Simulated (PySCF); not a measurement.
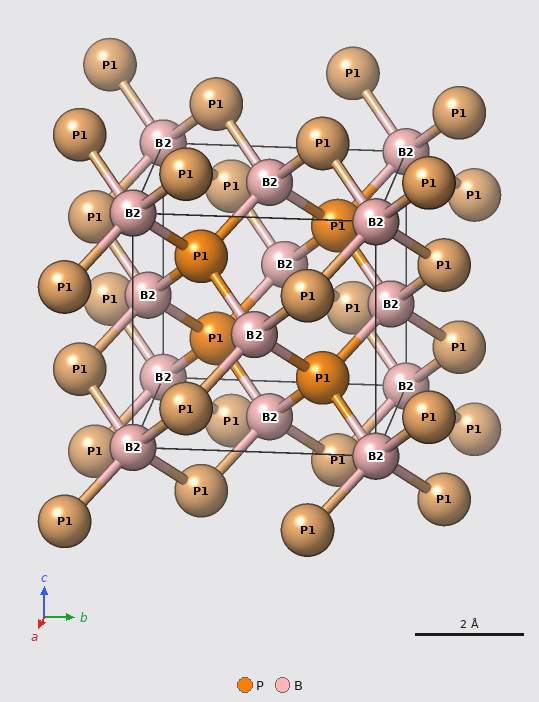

**Figure 1.** The structure (ball-and-stick view of the cell 4 times as large as that of the calculation, set on its symmetry axes, seen at an oblique angle; neighbours outside the cell are drawn fainter; atoms are numbered from 1 in the order of the input). Near neighbours in the crystal (not all of them lie inside the picture): P has 4 B at 1.97 Å; B has 4 P at 1.97 Å.

BP: charges calculation

- system: BP (F-43m, 2 atoms in the cell)
- method: Kohn-Sham DFT of a periodic cell in Gaussian orbitals, r2SCAN, TZVP-MOLOPT-MGGA/GTH-MGGA (UZH), no spin polarisation (PySCF 2.14.0)

The structure derives from an entry of the Crystallography Open Database.

Input file
```python
import json
import numpy as np
from pyscf.pbc import gto, scf, dft, df

cell = gto.Cell()
cell.basis = {'B': 'TZVP-MOLOPT-MGGA-GTH-q3', 'P': 'TZVP-MOLOPT-MGGA-GTH-q5'}
cell.pseudo = {'B': 'GTH-MGGA-q3', 'P': 'GTH-MGGA-q5'}
cell.fromfile('BP.xyz')
cell.ke_cutoff = 109  # hartree
cell.exp_to_discard = 0.02
cell.precision = 1e-08
cell.space_group_symmetry = True
cell.symmorphic = False
cell.max_memory = 5040  # MB
cell.verbose = 4
cell.build()

res = {}
kpts = cell.make_kpts([3, 3, 3], space_group_symmetry=True, time_reversal_symmetry=True)
cell.space_group_symmetry = False  # the mesh holds the operations; no search on the supercells of the integral code
mf = dft.KRKS(cell, kpts, xc='r2scan')
mf = mf.multigrid_numint()
mf = mf.smearing(sigma=0.00183747, method='fermi')  # hartree
mf.conv_tol = 1e-07
mf.max_cycle = 60

mf.kernel()
res.update(converged=bool(mf.converged), e_tot=mf.e_tot, nelec=cell.nelectron, nao=cell.nao, mesh=list(map(int, cell.mesh)), a=cell.lattice_vectors().tolist(), coords=cell.atom_coords().tolist(),
           mo_energy=[np.real(x).tolist() for x in mf.mo_energy], mo_occ=[np.real(x).tolist() for x in mf.mo_occ])
res.update(e_free=mf.e_free, e_zero=mf.e_zero)
res.update(kpts=kpts.kpts_scaled_ibz.tolist(), weights=kpts.weights_ibz.tolist())
res['parts'] = {k: float(np.real(v)) for k, v in mf.scf_summary.items() if np.isscalar(v)}
json.dump(res, open('results.json', 'w'))
if not mf.converged:
    raise SystemExit('SCF not converged')

print('levels (eV)')
for i, kp in enumerate(res['kpts'][:40]):
    print('k %7.4f %7.4f %7.4f  ' % tuple(kp), ' '.join('%.3f' % (x * 27.211386) for x in res['mo_energy'][i][:9]))

mf = mf.to_khf()  # unfold to the whole mesh
kpts = mf.kpts
# Mulliken populations
dm, s = np.asarray(mf.make_rdm1()), np.asarray(mf.get_ovlp())
sites = cell.aoslice_by_atom()[:, 2:]
tot = np.einsum('kij,kji->i', dm, s).real / len(kpts)
res['mulliken'] = [cell.atom_charge(i) - tot[a0:a1].sum() for i, (a0, a1) in enumerate(sites)]
print('Mulliken charges', np.round(res['mulliken'], 5))
res['meta_lowdin'] = mf.mulliken_meta()[1].tolist()
res['done'] = True
json.dump(res, open('results.json', 'w'))
```

File BP.xyz
```
2
Lattice="0.0000000000 2.2690000000 2.2690000000 2.2690000000 0.0000000000 2.2690000000 2.2690000000 2.2690000000 0.0000000000" Properties=species:S:1:pos:R:3 pbc="T T T"
P      3.4035000000      3.4035000000      3.4035000000
B      0.0000000000      0.0000000000      0.0000000000
```

Run on 4 threads of Arm Neoverse V1, 24 GiB of memory available, shared host.

Launch command:
```bash
OMP_NUM_THREADS=4 python -u run.py > log
```

Output
```
Discarded 0 diffused primitive functions, 0 contracted functions
time reversal: True
k-points in IBZ                         weights
  0:  0.000000,  0.000000,  0.000000    1/27
  1:  0.666667,  0.666667,  0.000000    6/27
  2:  0.666667,  0.666667,  0.333333    12/27
  3:  0.666667,  0.666667,  0.666667    8/27

******** <class 'pyscf.pbc.scf.smearing.SmearingKsymAdaptedKRKS'> ********
method = SmearingKsymAdaptedKRKS
initial guess = minao
damping factor = 0
level_shift factor = 0
DIIS = <class 'pyscf.scf.diis.CDIIS'>
diis_start_cycle = 1
diis_space = 8
diis_damp = 0
SCF conv_tol = 1e-07
SCF conv_tol_grad = None
SCF max_cycles = 60
direct_scf = True
direct_scf_tol = 1e-13

******** PBC SCF flags ********
N kpts (BZ) = 27
N kpts (IBZ) = 4
Exchange divergence treatment (exxdiv) = ewald
    madelung (= occupied orbital energy shift) = 0.17821393600943486
    Total energy shift due to Ewald probe charge = -1/2 * Nelec*madelung = -0.712855744038
DF object = <pyscf.pbc.df.fft.FFTDF object>
XC functionals = r2scan
small_rho_cutoff = 0
Uniform grid, mesh = [31 31 31]
Set gradient conv threshold to 0.000316228
nelec by numeric integration = 7.999959565703188
init E= -9.48879559690363
    sigma = 0.00183747  Optimized mu = 0.356949381154  entropy = 1.58666872152e-07
nelec by numeric integration = 7.9999999999999405
    Total E(T) = -9.41925195539172  Free energy = -9.41925195568327  E0 = -9.4192519555375
cycle= 1 E= -9.41925195539172  delta_E= 0.0695  |g|= 0.247  |ddm|= 8.18
    sigma = 0.00183747  Optimized mu = 0.37308503417  entropy = 3.40161308938e-06
nelec by numeric integration = 7.999999999999932
    Total E(T) = -9.41908960380757  Free energy = -9.41908961005793  E0 = -9.41908960693275
cycle= 2 E= -9.41908960380757  delta_E= 0.000162  |g|= 0.263  |ddm|= 1.92
    sigma = 0.00183747  Optimized mu = 0.369776209542  entropy = 1.33844152551e-06
nelec by numeric integration = 7.999999999999933
    Total E(T) = -9.4251068494347  Free energy = -9.42510685189405  E0 = -9.42510685066437
cycle= 3 E= -9.4251068494347  delta_E= -0.00602  |g|= 0.0101  |ddm|= 0.87
    sigma = 0.00183747  Optimized mu = 0.368904346876  entropy = 1.15403274565e-06
nelec by numeric integration = 7.999999999999936
    Total E(T) = -9.42511420279954  Free energy = -9.42511420492004  E0 = -9.42511420385979
cycle= 4 E= -9.42511420279954  delta_E= -7.35e-06  |g|= 0.000562  |ddm|= 0.102
    sigma = 0.00183747  Optimized mu = 0.368955915638  entropy = 1.16711477139e-06
nelec by numeric integration = 7.999999999999932
    Total E(T) = -9.42511422531389  Free energy = -9.42511422745843  E0 = -9.42511422638616
cycle= 5 E= -9.42511422531389  delta_E= -2.25e-08  |g|= 3.76e-05  |ddm|= 0.00717
    sigma = 0.00183747  Optimized mu = 0.368953688019  entropy = 1.16634452392e-06
```

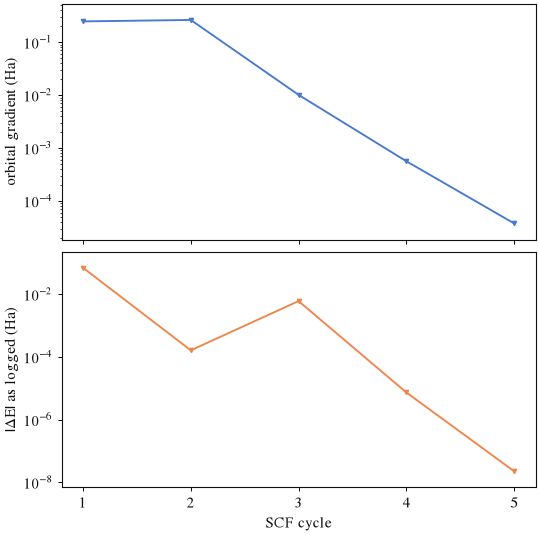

**Figure 2.** Convergence of the self-consistent field: orbital gradient and size of the energy change against the SCF cycle. The residual falls almost steadily, with no more than small rises.

```
nelec by numeric integration = 7.999999999999933
    Total E(T) = -9.42511422531617  Free energy = -9.42511422745929  E0 = -9.42511422638773
Extra cycle  E= -9.42511422531617  delta_E= -2.28e-12  |g|= 3.7e-05  |ddm|= 0.000296
converged SCF energy = -9.42511422531617
levels (eV)
k  0.0000  0.0000  0.0000   -7.032 9.255 9.255 9.255 12.845 12.845 12.845 17.331 22.531
k  0.6667  0.6667  0.0000   -4.310 3.298 5.537 5.537 10.859 13.226 19.564 19.564 24.241
k  0.6667  0.6667  0.3333   -2.373 0.914 2.601 5.995 12.268 18.404 18.530 19.775 20.570
k  0.6667  0.6667  0.6667   -5.025 2.137 7.680 7.680 13.509 14.482 14.482 21.046 23.643
Mulliken charges [ 0.07053 -0.07053]
 ** Mulliken pop on meta-lowdin orthogonal AOs **
 ** Mulliken pop  **
pop of  0 P 3s            1.20457
pop of  0 P 4s            0.00052
pop of  0 P 5s            0.00063
pop of  0 P 3px           1.06272
pop of  0 P 3py           1.06272
pop of  0 P 3pz           1.06272
pop of  0 P 4px           0.00049
pop of  0 P 4py           0.00049
pop of  0 P 4pz           0.00049
pop of  0 P 5px           0.00004
pop of  0 P 5py           0.00004
pop of  0 P 5pz           0.00004
pop of  0 P 3dxy          0.01008
pop of  0 P 3dyz          0.01008
pop of  0 P 3dz^2         0.00331
pop of  0 P 3dxz          0.01008
pop of  0 P 3dx2-y2       0.00331
pop of  1 B 2s            0.86303
pop of  1 B 3s            0.00071
pop of  1 B 4s            0.00003
pop of  1 B 2px           0.89806
pop of  1 B 2py           0.89806
pop of  1 B 2pz           0.89806
pop of  1 B 3px           0.00102
pop of  1 B 3py           0.00102
pop of  1 B 3pz           0.00102
pop of  1 B 4px           0.00082
pop of  1 B 4py           0.00082
pop of  1 B 4pz           0.00082
pop of  1 B 3dxy          0.00124
pop of  1 B 3dyz          0.00124
pop of  1 B 3dz^2         0.00022
pop of  1 B 3dxz          0.00124
pop of  1 B 3dx2-y2       0.00022
 ** Mulliken atomic charges  **
charge of    0P =      0.56765
charge of    1B =     -0.56765
```

Results in brief

```csv
quantity,value
outcome,converged
space group (tolerance 0.01 Å),F-43m (216)
electrons treated,8
free energy,−256.4704 eV
total energy,−256.4704 eV
Fermi energy of the self-consistent step,10.040 eV
gap on the k-point mesh,1.60 eV
wall time,58 s (CPU time 3.4 min)
peak memory,1.9 GiB
```

Notes

The k-point mesh is coarse for a cell of this size, so the results may not be converged.
